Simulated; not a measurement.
# CH7GeSi radical: a spread of methods and bases

Aim: run CH7GeSi radical under a spread of inputs, and see what each costs and gives.

Method: the settings change from run to run; program: unnamed code, Gaussian basis.

### 1 The relaxed structure

An earlier PBE0-D4 in a triple-zeta def2 set relaxation fixed the geometry.

SMILES `[SiH2][CH2][GeH3]`, 10 atoms, charge 0, spin multiplicity 2.

Atoms are counted from 1 here; the program's logs count them from 0.

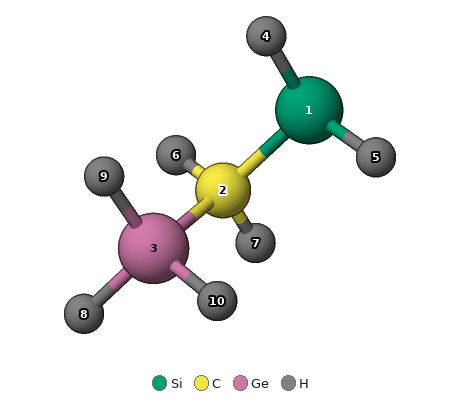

The geometry (silicon teal, carbon yellow, germanium pink, hydrogen grey); atoms are numbered from 1 in the order of the file.

As a file:

| atom | x (Å) | y (Å) | z (Å) |
| --- | --- | --- | --- |
| Si1 | -1.08605 | 0.35567 | -1.47306 |
| C2 | 0.32245 | -0.56998 | -0.66716 |
| Ge3 | 0.60994 | -0.03751 | 1.20420 |
| H4 | -2.37217 | 0.09928 | -0.76339 |
| H5 | -0.81970 | 1.82262 | -1.49668 |
| H6 | 0.12553 | -1.64494 | -0.68779 |
| H7 | 1.25048 | -0.39333 | -1.21698 |
| H8 | 1.78417 | -0.82985 | 1.81151 |
| H9 | -0.66162 | -0.31807 | 2.02191 |
| H10 | 0.93027 | 1.46491 | 1.27034 |

### 2 wB97X-V/def2-TZVP

This run has multiplicity 4, atoms shaken by 0.03 Å, density fitting with cc-pVTZ-jkfit, high accuracy, the search for lower states set to off.

File in.yaml:

```yaml
crystal:
  periodic: [false, false, false]
  atoms:
    - {symbol: Si, position_ang: [-1.056024, 0.312372, -1.424926]}
    - {symbol: C, position_ang: [0.282284, -0.586537, -0.593538]}
    - {symbol: Ge, position_ang: [0.652610, -0.022315, 1.182048]}
    - {symbol: H, position_ang: [-2.344789, 0.106840, -0.736504]}
    - {symbol: H, position_ang: [-0.841179, 1.807234, -1.520855]}
    - {symbol: H, position_ang: [0.152788, -1.651641, -0.718648]}
    - {symbol: H, position_ang: [1.201412, -0.447119, -1.177457]}
    - {symbol: H, position_ang: [1.777966, -0.857205, 1.820289]}
    - {symbol: H, position_ang: [-0.670082, -0.348908, 1.970323]}
    - {symbol: H, position_ang: [0.956761, 1.500377, 1.253794]}
basis:
  gaussian: {orbitals: def2-TZVP, fitting: {mean_field: cc-pVTZ-jkfit}}
magnetization: {spin_polarized: true, initial_magnetization: 3}
hamiltonian: {xc: {name: wB97X-V}}
accuracy: high
scf: {lower_state_search: off}
output: {forces: true}
```

Command:

```console
$ dft run in.yaml --threads 2 --pin off --events-out ev --progress --plain --max-ram 22528MiB --backend cpu
```

Output, shortened:

```text
Functional definition: wB97X-V
  name "wB97X-V"
  cite "Mardirossian & Head-Gordon, Phys. Chem. Chem. Phys. 16, 9904 (2014) doi:10.1039/C3CP54374A"
  cite "Becke, J. Chem. Phys. 107, 8554 (1997) doi:10.1063/1.475007"
  cite "Vydrov & Van Voorhis, J. Chem. Phys. 133, 244103 (2010) doi:10.1063/1.3521275"
[...]
      + integral(e_c_pw_opposite_spin*poly(b97_u_opposite, cos0, cos1)) + vv10(b, c)
[...]
617 factors; integrals over basis functions are off by at most 3.0e-1 eV
617 factors; integrals over basis functions are off by at most 3.9e-7 eV
[...]
mean field -65531.09931890 eV, -2408.2234813950 hartree, gradient 1.4e-8 eV, S^2 3.755509; 0 other end points of the search recorded, 0 dependent functions left out
[...]
reference -65531.09931891 eV, -2408.2234813954 hartree; 31, 28 occupied and 127, 130 virtual orbitals, 617 factors
Total energy: -65531.09931891 eV, -2408.2234813954 hartree
Atom 0 at    -1.056024     0.312372    -1.424926 Å, force    -1.173260     1.123814    -0.885921 eV/Å
Atom 1 at     0.282284    -0.586537    -0.593538 Å, force     0.166759    -0.793913    -0.615731 eV/Å
Atom 2 at     0.652610    -0.022315     1.182048 Å, force     6.810265     2.705201    -1.284511 eV/Å
Atom 3 at    -2.344789     0.106840    -0.736504 Å, force    -0.219141    -0.083429     0.104775 eV/Å
Atom 4 at    -0.841179     1.807234    -1.520855 Å, force     0.138767    -0.441487     0.077645 eV/Å
Atom 5 at     0.152788    -1.651641    -0.718648 Å, force    -0.444517    -0.591466     0.415391 eV/Å
Atom 6 at     1.201412    -0.447119    -1.177457 Å, force     0.280673     0.504152     0.447937 eV/Å
Atom 7 at     1.777966    -0.857205     1.820289 Å, force     0.036102    -0.335627     0.095287 eV/Å
Atom 8 at    -0.670082    -0.348908     1.970323 Å, force    -5.741927    -2.193553     2.126585 eV/Å
Atom 9 at     0.956761     1.500377     1.253794 Å, force     0.146278     0.106307    -0.481456 eV/Å
Dipole moment:     0.020100    -0.240119    -0.098230 e Å
Checks for a lower state left out: stability, starts, cluster_reference, orbital_swaps, neighbouring_geometries, increment
```

It took 27 s on 2 threads of AMD EPYC 7R13, shared host; peak memory 0.58 GiB.

Largest force 7.440 eV/Å, dipole 1.25 D, ⟨S²⟩ 3.756.

### 3 B97/6-31G

Set apart from the defaults: multiplicity 4, finite nuclei, relativity set to none, high accuracy.

File in.yaml:

```yaml
crystal:
  periodic: [false, false, false]
  atoms:
    - {symbol: Si, position_ang: [-1.086050, 0.355669, -1.473063]}
    - {symbol: C, position_ang: [0.322452, -0.569985, -0.667159]}
    - {symbol: Ge, position_ang: [0.609944, -0.037512, 1.204196]}
    - {symbol: H, position_ang: [-2.372171, 0.099281, -0.763393]}
    - {symbol: H, position_ang: [-0.819702, 1.822617, -1.496677]}
    - {symbol: H, position_ang: [0.125528, -1.644940, -0.687791]}
    - {symbol: H, position_ang: [1.250475, -0.393329, -1.216976]}
    - {symbol: H, position_ang: [1.784172, -0.829846, 1.811511]}
    - {symbol: H, position_ang: [-0.661619, -0.318068, 2.021910]}
    - {symbol: H, position_ang: [0.930271, 1.464915, 1.270343]}
basis:
  gaussian: {orbitals: 6-31G, nuclear_model: gaussian}
magnetization: {spin_polarized: true, initial_magnetization: 3}
hamiltonian: {xc: {name: B97}, pseudopotentials: {relativity: none}}
accuracy: high
```

Launched as before.

Output, shortened:

```text
Functional definition: B97
  name "B97"
  cite "Becke, J. Chem. Phys. 107, 8554 (1997) doi:10.1063/1.475007"
[...]
      + integral(e_c_pw_opposite_spin*poly(b97_u_opposite, cos0, cos1, cos2))
1507 factors; integrals over basis functions are off by at most 4.4e-9 eV
[...]
mean field -65522.10356743 eV, -2407.8928936262 hartree, gradient 9.9e-8 eV, S^2 3.755139; 8 other end points of the search recorded, 0 dependent functions left out
reference -65522.10357250 eV, -2407.8928938123 hartree; 31, 28 occupied and 34, 37 virtual orbitals, 1507 factors
Total energy: -65522.10357250 eV, -2407.8928938123 hartree
```

Wall time 37 s (2 threads of AMD EPYC 7R13, shared host); peak memory 0.79 GiB.

⟨S²⟩ 3.755.

### 4 r2SCAN50/def2-TZVP

Set apart from the defaults: restricted open-shell orbitals, coordinates scaled by 1.25, relativity set to scalar, the search for lower states set to full.

File in.yaml:

```yaml
crystal:
  periodic: [false, false, false]
  atoms:
    - {symbol: Si, position_ang: [-1.357563, 0.444586, -1.841329]}
    - {symbol: C, position_ang: [0.403065, -0.712482, -0.833949]}
    - {symbol: Ge, position_ang: [0.762431, -0.046889, 1.505244]}
    - {symbol: H, position_ang: [-2.965214, 0.124101, -0.954241]}
    - {symbol: H, position_ang: [-1.024627, 2.278271, -1.870847]}
    - {symbol: H, position_ang: [0.156910, -2.056175, -0.859739]}
    - {symbol: H, position_ang: [1.563094, -0.491661, -1.521220]}
    - {symbol: H, position_ang: [2.230214, -1.037308, 2.264389]}
    - {symbol: H, position_ang: [-0.827023, -0.397585, 2.527387]}
    - {symbol: H, position_ang: [1.162839, 1.831143, 1.587929]}
basis:
  gaussian: {orbitals: def2-TZVP}
magnetization: {spin_polarized: false, initial_magnetization: 1}
hamiltonian: {xc: {name: r2SCAN50}, pseudopotentials: {relativity: scalar}}
scf: {lower_state_search: full}
```

Launched as before.

Output, shortened:

```text
Functional definition: r2SCAN50
  name "r2SCAN50"
  cite "Bursch, Neugebauer, Ehlert & Grimme, J. Chem. Phys. 156, 134105 (2022) doi:10.1063/5.0086040"
  cite "Furness, Kaplan, Ning, Perdew & Sun, J. Phys. Chem. Lett. 11, 8208 (2020) doi:10.1021/acs.jpclett.0c02405"
  cite "Furness, Kaplan, Ning, Perdew & Sun, J. Phys. Chem. Lett. 11, 9248 (2020) doi:10.1021/acs.jpclett.0c03077"
  parent r2scan
[...]
1267 factors; their error is unknown
[...]
mean field -66016.98851231 eV, -2426.0795799053 hartree, gradient 7.1e-5 eV, S^2 0.750000; 5 other end points of the search recorded, 0 dependent functions left out
reference -66016.98852267 eV, -2426.0795802860 hartree; 30, 29 occupied and 128, 129 virtual orbitals, 1267 factors
Total energy: -66016.98852267 eV, -2426.0795802860 hartree
Relativity: scalar
```

Wall time 22 s (2 threads of AMD EPYC 7R13, shared host); peak memory 0.65 GiB.

### 5 revPBE/6-31G

Options: restricted open-shell orbitals, D4 dispersion, relativity set to none.

File in.yaml:

```yaml
crystal:
  periodic: [false, false, false]
  atoms:
    - {symbol: Si, position_ang: [-1.086050, 0.355669, -1.473063]}
    - {symbol: C, position_ang: [0.322452, -0.569985, -0.667159]}
    - {symbol: Ge, position_ang: [0.609944, -0.037512, 1.204196]}
    - {symbol: H, position_ang: [-2.372171, 0.099281, -0.763393]}
    - {symbol: H, position_ang: [-0.819702, 1.822617, -1.496677]}
    - {symbol: H, position_ang: [0.125528, -1.644940, -0.687791]}
    - {symbol: H, position_ang: [1.250475, -0.393329, -1.216976]}
    - {symbol: H, position_ang: [1.784172, -0.829846, 1.811511]}
    - {symbol: H, position_ang: [-0.661619, -0.318068, 2.021910]}
    - {symbol: H, position_ang: [0.930271, 1.464915, 1.270343]}
basis:
  gaussian: {orbitals: 6-31G}
magnetization: {spin_polarized: false, initial_magnetization: 1}
hamiltonian: {xc: {name: revPBE}, dispersion: d4, pseudopotentials: {relativity: none}}
output: {forces: true}
```

The command is unchanged.

Output, shortened:

```text
Functional definition: revPBE
  name "revPBE"
  cite "Zhang & Yang, Phys. Rev. Lett. 80, 890 (1998) doi:10.1103/PhysRevLett.80.890"
  cite "Perdew, Burke & Ernzerhof, Phys. Rev. Lett. 77, 3865 (1996) doi:10.1103/PhysRevLett.77.3865"
[...]
741 factors; integrals over basis functions are off by at most 4.2e-4 eV
[...]
mean field -65527.91943544 eV, -2408.1066228333 hartree, gradient 1.2e-5 eV, S^2 0.750000; 0 other end points of the search recorded, 0 dependent functions left out
[...]
reference -65527.91948968 eV, -2408.1066248266 hartree; 30, 29 occupied and 35, 36 virtual orbitals, 741 factors
Total energy: -65528.52425487 eV, -2408.1288495375 hartree
Atom 0 at    -1.086050     0.355669    -1.473063 Å, force    -0.398753     0.096928    -0.615593 eV/Å
Atom 1 at     0.322452    -0.569985    -0.667159 Å, force     0.446300    -0.274900     0.298659 eV/Å
Atom 2 at     0.609944    -0.037512     1.204196 Å, force    -0.010690     0.035468     0.061109 eV/Å
Atom 3 at    -2.372171     0.099281    -0.763393 Å, force    -0.467887    -0.085722     0.228935 eV/Å
Atom 4 at    -0.819702     1.822617    -1.496677 Å, force     0.078728     0.521252    -0.029209 eV/Å
Atom 5 at     0.125528    -1.644940    -0.687791 Å, force    -0.029451    -0.365526    -0.009776 eV/Å
Atom 6 at     1.250475    -0.393329    -1.216976 Å, force     0.321560     0.024914    -0.174808 eV/Å
Atom 7 at     1.784172    -0.829846     1.811511 Å, force     0.204443    -0.136037     0.110591 eV/Å
Atom 8 at    -0.661619    -0.318068     2.021910 Å, force    -0.199225    -0.050423     0.125079 eV/Å
Atom 9 at     0.930271     1.464915     1.270343 Å, force     0.054975     0.234045     0.005012 eV/Å
Dipole moment:     0.130837    -0.118908    -0.003220 e Å
```

It took 2 s on 2 threads of AMD EPYC 7R13, shared host.

Largest force 0.740 eV/Å, dipole 0.85 D.

### 6 wPBEh/def2-TZVPD

This run has atoms shaken by 0.15 Å.

File in.yaml:

```yaml
crystal:
  periodic: [false, false, false]
  atoms:
    - {symbol: Si, position_ang: [-1.137496, 0.195508, -1.211392]}
    - {symbol: C, position_ang: [0.631930, -0.399714, -0.653715]}
    - {symbol: Ge, position_ang: [0.515176, 0.104039, 1.300865]}
    - {symbol: H, position_ang: [-2.656679, 0.096048, -0.693764]}
    - {symbol: H, position_ang: [-0.815496, 1.837847, -1.673043]}
    - {symbol: H, position_ang: [-0.058317, -1.662744, -0.684921]}
    - {symbol: H, position_ang: [1.423699, -0.186077, -1.189687]}
    - {symbol: H, position_ang: [1.770565, -0.924499, 1.832262]}
    - {symbol: H, position_ang: [-0.724840, -0.479397, 1.747361]}
    - {symbol: H, position_ang: [0.663594, 1.447523, 1.389407]}
basis:
  gaussian: {orbitals: def2-TZVPD}
magnetization: {spin_polarized: true, initial_magnetization: 1}
hamiltonian: {xc: {name: wPBEh}}
output: {forces: true}
```

The command is unchanged.

Output, shortened:

```text
Functional definition: wPBEh
  name "wPBEh"
  cite "Heyd, Scuseria & Ernzerhof, J. Chem. Phys. 118, 8207 (2003) doi:10.1063/1.1564060"
  cite "Krukau, Vydrov, Izmaylov & Scuseria, J. Chem. Phys. 125, 224106 (2006) doi:10.1063/1.2404663"
  cite "Heyd & Scuseria, J. Chem. Phys. 120, 7274 (2004) doi:10.1063/1.1668634"
  cite "Ernzerhof & Perdew, J. Chem. Phys. 109, 3313 (1998) doi:10.1063/1.476928"
  cite "Perdew, Burke & Ernzerhof, Phys. Rev. Lett. 77, 3865 (1996) doi:10.1103/PhysRevLett.77.3865"
  parent pbe
[...]
1253 factors; their error is unknown
174 factors; integrals over basis functions are off by at most 5.1e-7 eV
[...]
mean field -65530.81376613 eV, -2408.2129875245 hartree, gradient 3.1e-5 eV, S^2 0.754435; 0 other end points of the search recorded, 0 dependent functions left out
[...]
Atom 0 at    -1.137496     0.195508    -1.211392 Å, force     0.704101     3.135259    -2.206264 eV/Å
Atom 1 at     0.631930    -0.399714    -0.653715 Å, force    -9.581342    -4.018813     4.501161 eV/Å
Atom 2 at     0.515176     0.104039     1.300865 Å, force     3.306465    -5.861605    -1.642586 eV/Å
Atom 3 at    -2.656679     0.096048    -0.693764 Å, force     1.860907    -0.138882     0.282893 eV/Å
Atom 4 at    -0.815496     1.837847    -1.673043 Å, force    -0.899208    -2.097334     0.717536 eV/Å
Atom 5 at    -0.058317    -1.662744    -0.684921 Å, force     3.259873     3.048839     0.043314 eV/Å
Atom 6 at     1.423699    -0.186077    -1.189687 Å, force     3.774893     0.546769    -3.121505 eV/Å
Atom 7 at     1.770565    -0.924499     1.832262 Å, force    -1.299511     1.494506     0.020998 eV/Å
Atom 8 at    -0.724840    -0.479397     1.747361 Å, force    -1.704926    -0.568066     0.754979 eV/Å
Atom 9 at     0.663594     1.447523     1.389407 Å, force     0.578749     4.459325     0.649475 eV/Å
Dipole moment:     0.073549    -0.074598     0.247820 e Å
```

It took 11 s on 2 threads of AMD EPYC 7R13, shared host; peak memory 0.74 GiB.

Largest force 11.323 eV/Å, dipole 1.29 D, ⟨S²⟩ 0.754.

(Continued in part 2 of 2.)
